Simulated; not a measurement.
# SiH4O (singlet): one geometry, many settings at distance O1–H3 along a hydrogen transfer = 1.109 Å

Aim: run SiH4O (singlet) at one geometry under a spread of methods and options, and see what each costs and gives.

Method: the settings change from run to run; program: unnamed code, Gaussian basis.

7 further runs of the same task are left out: 2 for a mislabelled method, 5 that didn't finish.

### Step 1. The geometry

The geometry derives from fragments relaxed apart (PBE0/def2-TZVP) and kept rigid, so it is no stationary point. A hydrogen atom is moved between rigid fragments.

6 atoms, charge 0, spin multiplicity 1.

Atoms are counted from 1 here; the program's logs count them from 0.

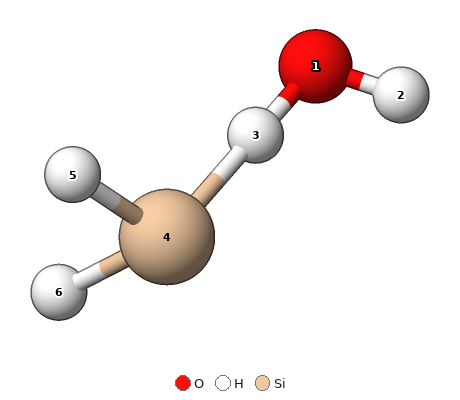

The geometry (oxygen red, hydrogen white, silicon light orange); atoms are numbered from 1 in the order of the file.

### Step 2. CCSD on UHF/6-31G

File in.yaml:

```yaml
crystal:
  periodic: [false, false, false]
  atoms:
    - {symbol: O, position_ang: [-1.762782, 0.017219, 0.000000]}
    - {symbol: H, position_ang: [-2.012092, 0.943795, 0.000000]}
    - {symbol: H, position_ang: [-0.653782, 0.017219, 0.000000]}
    - {symbol: Si, position_ang: [0.985218, 0.017219, 0.000000]}
    - {symbol: H, position_ang: [1.597398, -0.857065, 1.090012]}
    - {symbol: H, position_ang: [1.597398, -0.857065, -1.090012]}
basis:
  gaussian: {orbitals: 6-31G}
magnetization: {spin_polarized: true, initial_magnetization: 0}
correlation: {method: ccsd, electrons: outside_noble_gas}
```

On the command line:

```console
$ dft run in.yaml --threads 1 --pin off --events-out ev --progress --plain --max-ram 2393MiB
```

The program printed:

```text
Functional definition: HF
  name "HF"
  cite "Fock, Z. Phys. 61, 126 (1930) doi:10.1007/BF01340294"
  parent pbe
  exchange = exact_x
  correlation = 0
343 factors; integrals over basis functions are off by at most 3.1e-4 eV
mean field evaluation 1: about -9953.6764 eV, gradient 2.4e1 eV
mean field evaluation 2: about -9953.6790 eV, gradient 2.4e1 eV
mean field evaluation 4: about -9956.4676 eV, gradient 1.6e0 eV
mean field evaluation 8: about -9956.5395 eV, gradient 1.1e-1 eV
mean field evaluation 16: about -9956.7220 eV, gradient 4.1e-1 eV
mean field evaluation 32: about -9956.5401 eV, gradient 2.2e-2 eV
mean field evaluation 64: about -9954.3017 eV, gradient 1.2e0 eV
mean field evaluation 96: about -9954.3218 eV, gradient 9.3e-4 eV
mean field evaluation 128: about -9956.7383 eV, gradient 8.6e-4 eV
mean field evaluation 160: about -9955.0121 eV, gradient 6.5e0 eV
mean field evaluation 192: about -9955.3422 eV, gradient 2.8e0 eV
mean field evaluation 224: about -9954.4655 eV, gradient 1.7e1 eV
mean field evaluation 256: about -9954.3144 eV, gradient 3.8e-1 eV
mean field evaluation 288: about -9956.5397 eV, gradient 1.9e-1 eV
mean field evaluation 320: about -9956.5644 eV, gradient 1.6e0 eV
mean field evaluation 352: about -9954.3218 eV, gradient 1.7e-3 eV
mean field evaluation 384: about -9953.6785 eV, gradient 8.8e0 eV
mean field -9956.73825292 eV, -365.9033818752 hartree, gradient 2.2e-6 eV, S^2 0.547750; 9 other end points of the search recorded, 0 dependent functions left out
determinant -9956.73825292 eV, -365.9033818752 hartree, with singles and doubles -9962.28006210 eV, -366.1070396062 hartree
determinant -9955.04190646 eV, -365.8410422927 hartree, with singles and doubles -9961.02646660 eV, -366.0609708214 hartree
determinant -9954.32184737 eV, -365.8145806092 hartree, with singles and doubles -9958.98614450 eV, -365.9859903670 hartree
determinant -9956.54013760 eV, -365.8961012715 hartree, with singles and doubles -9962.38590121 eV, -366.1109291217 hartree
6 core orbitals not correlated: weight in the atoms' cores, before any rotation towards them, 1.000 or more for the frozen orbitals, at most 0.000 for the correlated occupied ones
reference -9956.73825292 eV, -365.9033818752 hartree; 7, 7 occupied and 17, 17 virtual orbitals, 343 factors
second order -4.80074415 eV of doubles, -0.00000000 eV of singles
cycle   1  -5.54664389 eV  change   -4.8e-3 eV  update   1.3e-2
cycle   2  -5.55797008 eV  change   -1.1e-2 eV  update   1.1e-2
cycle   3  -5.57450811 eV  change   -1.7e-2 eV  update   9.4e-3
cycle   4  -5.58963375 eV  change   -1.5e-2 eV  update   6.4e-3
cycle   5  -5.60886799 eV  change   -1.9e-2 eV  update   3.4e-3
cycle   6  -5.61501910 eV  change   -6.2e-3 eV  update   1.5e-3
cycle   7  -5.61525905 eV  change   -2.4e-4 eV  update   5.0e-4
cycle   8  -5.61468015 eV  change    5.8e-4 eV  update   2.2e-4
cycle   9  -5.61442943 eV  change    2.5e-4 eV  update   7.5e-5
cycle  10  -5.61442047 eV  change    9.0e-6 eV  update   3.0e-5
cycle  11  -5.61444293 eV  change   -2.2e-5 eV  update   1.4e-5
cycle  12  -5.61445632 eV  change   -1.3e-5 eV  update   5.8e-6
Total energy: -9962.35270924 eV, -366.1097093395 hartree
```

It took 1.8 s on 1 thread of Intel Xeon Platinum 8375C at 2.90GHz, shared host.

From the report: ⟨S²⟩ of the determinant 0.548 (pure singlet: 0.00); correlation -5.6145 eV; T1 0.068; largest double amplitude 0.13. The determinant is far from a pure spin state, so its energy mixes those of several spin states (harmless only where they are near-degenerate, as at dissociation).

### Step 3. CISD/cc-pVDZ

in.yaml, as its differences from that of step 2:

```diff
@@ -10,4 +10,5 @@
 basis:
-  gaussian: {orbitals: 6-31G}
-magnetization: {spin_polarized: true, initial_magnetization: 0}
-correlation: {method: ccsd, electrons: outside_noble_gas}
+  gaussian: {orbitals: cc-pVDZ}
+correlation: {active_space: {ras: {orbitals: [7, 0, 39], electrons: 14, max_holes: 2, max_particles: 2}, fixed_orbitals: true}}
+scf: {lower_state_search: off}
+output: {forces: true}
```

The command is unchanged.

The program printed:

```text
Functional definition: HF
  name "HF"
  cite "Fock, Z. Phys. 61, 126 (1930) doi:10.1007/BF01340294"
  parent pbe
  exchange = exact_x
  correlation = 0
these checks for a lower state are left out or cut short: starts, cluster_reference, orbital_swaps, neighbouring_geometries, increment
485 factors; integrals over basis functions are off by at most 1.4e-3 eV
mean field evaluation 1: about -9955.6898 eV, gradient 3.6e1 eV
mean field evaluation 2: about -9955.6912 eV, gradient 3.6e1 eV
mean field evaluation 4: about -9958.8130 eV, gradient 2.7e0 eV
mean field evaluation 8: about -9958.9069 eV, gradient 2.0e-1 eV
mean field -9958.90791064 eV, -365.9831153258 hartree, gradient 2.0e-6 eV, S^2 0.000000; 0 other end points of the search recorded, 0 dependent functions left out
reference -9958.90791064 eV, -365.9831153258 hartree; 13, 13 occupied and 39, 39 virtual orbitals, 485 factors
state -9967.38988207 eV, -366.2948220264 hartree
the calculation of the forces begins
mean field evaluation 16: about -9958.9061 eV, gradient 3.9e-2 eV
Total energy: -9967.38988207 eV, -366.2948220264 hartree
Atom 0 at    -1.762782     0.017219     0.000000 Å, force     2.205126    -1.366798    -0.000000 eV/Å
Atom 1 at    -2.012092     0.943795     0.000000 Å, force     0.606518     0.343052     0.000000 eV/Å
Atom 2 at    -0.653782     0.017219     0.000000 Å, force    -5.672046     1.242774     0.000000 eV/Å
Atom 3 at     0.985218     0.017219     0.000000 Å, force     3.213342    -0.512623     0.000000 eV/Å
Atom 4 at     1.597398    -0.857065     1.090012 Å, force    -0.176470     0.146798     0.052638 eV/Å
Atom 5 at     1.597398    -0.857065    -1.090012 Å, force    -0.176470     0.146798    -0.052638 eV/Å
Dipole moment:     0.284654     0.321939     0.000000 e Å
Checks for a lower state left out: starts, cluster_reference, orbital_swaps, neighbouring_geometries, increment
```

Run time: 3.9 s. Hardware: 1 thread of Intel Xeon Platinum 8375C at 2.90GHz, shared host.

From the report: 53,964 determinants.

### Step 4. HF/6-31++G**

in.yaml, as its differences from that of step 3:

```diff
@@ -10,5 +10,5 @@
 basis:
-  gaussian: {orbitals: cc-pVDZ}
-correlation: {active_space: {ras: {orbitals: [7, 0, 39], electrons: 14, max_holes: 2, max_particles: 2}, fixed_orbitals: true}}
-scf: {lower_state_search: off}
-output: {forces: true}
+  gaussian: {orbitals: "6-31++G**"}
+magnetization: {spin_polarized: false}
+hamiltonian: {xc: hf}
+output: {forces: true, orbitals: {seedname: orbitals}}
```

The command is unchanged.

The program printed:

```text
Functional definition: HF
  name "HF"
  cite "Fock, Z. Phys. 61, 126 (1930) doi:10.1007/BF01340294"
  parent pbe
  exchange = exact_x
  correlation = 0
587 factors; integrals over basis functions are off by at most 1.8e-3 eV
mean field evaluation 1: about -9954.8108 eV, gradient 4.0e1 eV
mean field evaluation 2: about -9954.8161 eV, gradient 4.0e1 eV
mean field evaluation 4: about -9958.4816 eV, gradient 2.8e0 eV
mean field evaluation 8: about -9958.5839 eV, gradient 2.1e-1 eV
mean field -9958.58492193 eV, -365.9712457098 hartree, gradient 1.4e-5 eV, S^2 0.000000; 0 other end points of the search recorded, 0 dependent functions left out
the calculation of the forces begins
reference -9958.58492193 eV, -365.9712457098 hartree; 13, 13 occupied and 53, 53 virtual orbitals, 587 factors
Total energy: -9958.58492193 eV, -365.9712457098 hartree
Atom 0 at    -1.762782     0.017219     0.000000 Å, force     2.907976    -0.216955    -0.000000 eV/Å
Atom 1 at    -2.012092     0.943795     0.000000 Å, force     0.511534    -0.645312     0.000000 eV/Å
Atom 2 at    -0.653782     0.017219     0.000000 Å, force    -6.844276     1.292981     0.000000 eV/Å
Atom 3 at     0.985218     0.017219     0.000000 Å, force     3.902523    -1.215575     0.000000 eV/Å
Atom 4 at     1.597398    -0.857065     1.090012 Å, force    -0.238879     0.392430    -0.097009 eV/Å
Atom 5 at     1.597398    -0.857065    -1.090012 Å, force    -0.238879     0.392430     0.097009 eV/Å
Dipole moment:     0.451453     0.384368    -0.000000 e Å
```

It took 0.63 s on 1 thread of Intel Xeon Platinum 8375C at 2.90GHz, shared host.

### Step 5. BCCD(T) on RHF/cc-pVDZ

in.yaml, as its differences from that of step 4:

```diff
@@ -10,5 +10,6 @@
 basis:
-  gaussian: {orbitals: "6-31++G**"}
+  gaussian: {orbitals: cc-pVDZ}
 magnetization: {spin_polarized: false}
-hamiltonian: {xc: hf}
-output: {forces: true, orbitals: {seedname: orbitals}}
+correlation: {method: bccd_t, electrons: outside_noble_gas}
+accuracy: high
+output: {forces: true}
```

The command is unchanged.

The program printed:

```text
Functional definition: HF
  name "HF"
  cite "Fock, Z. Phys. 61, 126 (1930) doi:10.1007/BF01340294"
  parent pbe
  exchange = exact_x
  correlation = 0
1108 factors; integrals over basis functions are off by at most 3.6e-9 eV
mean field evaluation 1: about -9955.6854 eV, gradient 3.6e1 eV
mean field evaluation 2: about -9955.6893 eV, gradient 3.6e1 eV
mean field evaluation 4: about -9958.8129 eV, gradient 2.7e0 eV
mean field evaluation 8: about -9958.9070 eV, gradient 2.0e-1 eV
mean field evaluation 16: about -9958.9080 eV, gradient 2.2e-8 eV
mean field -9958.90795870 eV, -365.9831170921 hartree, gradient 2.2e-8 eV, S^2 0.000000; 0 other end points of the search recorded, 0 dependent functions left out; unrestricted orbitals would lower it
6 core orbitals not correlated: weight in the atoms' cores, before any rotation towards them, 1.000 or more for the frozen orbitals, at most 0.000 for the correlated occupied ones
reference -9958.90795870 eV, -365.9831170921 hartree; 7, 7 occupied and 39, 39 virtual orbitals, 1108 factors
second order -8.49072384 eV of doubles, -0.00000000 eV of singles
cycle   1  -9.00182307 eV  change   -5.1e-1 eV  update   8.4e-2
cycle   2  -9.29919528 eV  change   -3.0e-1 eV  update   3.3e-2
cycle   3  -9.39277526 eV  change   -9.4e-2 eV  update   2.1e-2
cycle   4  -9.38659626 eV  change    6.2e-3 eV  update   7.4e-3
cycle   5  -9.38416809 eV  change    2.4e-3 eV  update   3.8e-3
cycle   6  -9.38482547 eV  change   -6.6e-4 eV  update   1.3e-3
cycle   7  -9.38419208 eV  change    6.3e-4 eV  update   5.9e-4
cycle   8  -9.38404370 eV  change    1.5e-4 eV  update   2.8e-4
cycle   9  -9.38419272 eV  change   -1.5e-4 eV  update   1.4e-4
cycle  10  -9.38419647 eV  change   -3.8e-6 eV  update   7.7e-5
cycle  11  -9.38419700 eV  change   -5.2e-7 eV  update   4.1e-5
cycle  12  -9.38421050 eV  change   -1.4e-5 eV  update   1.8e-5
cycle  13  -9.38421235 eV  change   -1.9e-6 eV  update   7.6e-6
cycle  14  -9.38421569 eV  change   -3.3e-6 eV  update   3.2e-6
cycle  15  -9.38421738 eV  change   -1.7e-6 eV  update   1.2e-6
cycle  16  -9.38421717 eV  change    2.0e-7 eV  update   5.3e-7
cycle  17  -9.38421720 eV  change   -3.1e-8 eV  update   2.8e-7
cycle  18  -9.38421718 eV  change    2.2e-8 eV  update   1.0e-7
cycle  19  -9.38421716 eV  change    2.7e-8 eV  update   3.8e-8
cycle  20  -9.38421717 eV  change   -1.6e-8 eV  update   2.5e-8
cycle  21  -9.38421665 eV  change    5.2e-7 eV  update   2.6e-7
cycle  22  -9.38421662 eV  change    3.1e-8 eV  update   1.3e-7
cycle  23  -9.38421650 eV  change    1.2e-7 eV  update   4.5e-8
cycle  24  -9.38421645 eV  change    4.7e-8 eV  update   1.7e-8
cycle  25  -9.38421645 eV  change    4.0e-9 eV  update   6.0e-9
cycle  26  -9.38421645 eV  change   -1.1e-9 eV  update   2.8e-9
cycle  27  -9.38421645 eV  change   -1.4e-9 eV  update   1.0e-9
perturbative correction -0.26406190 eV, -0.0097040958 hartree
the calculation of the forces begins
mean field evaluation 32: about -9958.9080 eV, gradient 2.2e-8 eV
Total energy: -9968.55623705 eV, -366.3376847816 hartree
Atom 0 at    -1.762782     0.017219     0.000000 Å, force     1.600289    -1.729704    -0.000000 eV/Å
Atom 1 at    -2.012092     0.943795     0.000000 Å, force     0.529415     0.748701     0.000000 eV/Å
Atom 2 at    -0.653782     0.017219     0.000000 Å, force    -4.718470     1.131533    -0.000000 eV/Å
Atom 3 at     0.985218     0.017219     0.000000 Å, force     2.869671    -0.283788     0.000000 eV/Å
Atom 4 at     1.597398    -0.857065     1.090012 Å, force    -0.140452     0.066629     0.137998 eV/Å
Atom 5 at     1.597398    -0.857065    -1.090012 Å, force    -0.140452     0.066629    -0.137998 eV/Å
Dipole moment:     0.241576     0.317136     0.000000 e Å
```

Run time: 8 s. Hardware: 1 thread of Intel Xeon Platinum 8375C at 2.90GHz, shared host; peak memory 0.28 GiB.

From the report: correlation -9.6483 eV; largest double amplitude 0.12.

### Step 6. All runs side by side

Where basis and cores are those of an earlier RCCSDT(Q)/cc-pVDZ run (-9968.6141 eV), and the state is the same kind, the miss against it is given.

| level | correlated | functions | energy (eV) | from RCCSDT(Q) (meV) | time |
| --- | --- | --- | --- | --- | --- |
| CCSD on UHF/6-31G | outside noble gas | 30 | -9962.3527 |  | 1.8 s |
| CISD/cc-pVDZ | outside noble gas | 52 | -9967.3899 | 1224.2 | 3.9 s |
| HF/6-31++G** |  | 66 | -9958.5849 |  | 0.63 s |
| BCCD(T) on RHF/cc-pVDZ | outside noble gas | 52 | -9968.5562 | 57.9 | 8 s |

### Step 7. What came out

| quantity | value |
| --- | --- |
| runs | 4 |
| quickest | HF/6-31++G**, 0.63 s |
| slowest | BCCD(T) on RHF/cc-pVDZ, 8 s |

Total energies in different bases, with other cores or another treatment of relativity can't be set against each other. BCCD(T) on RHF/cc-pVDZ took 13 times as long as HF/6-31++G**; the jobs differ in more than the method. Among the correlated runs with a miss given, it spans +58 to +1224 meV.
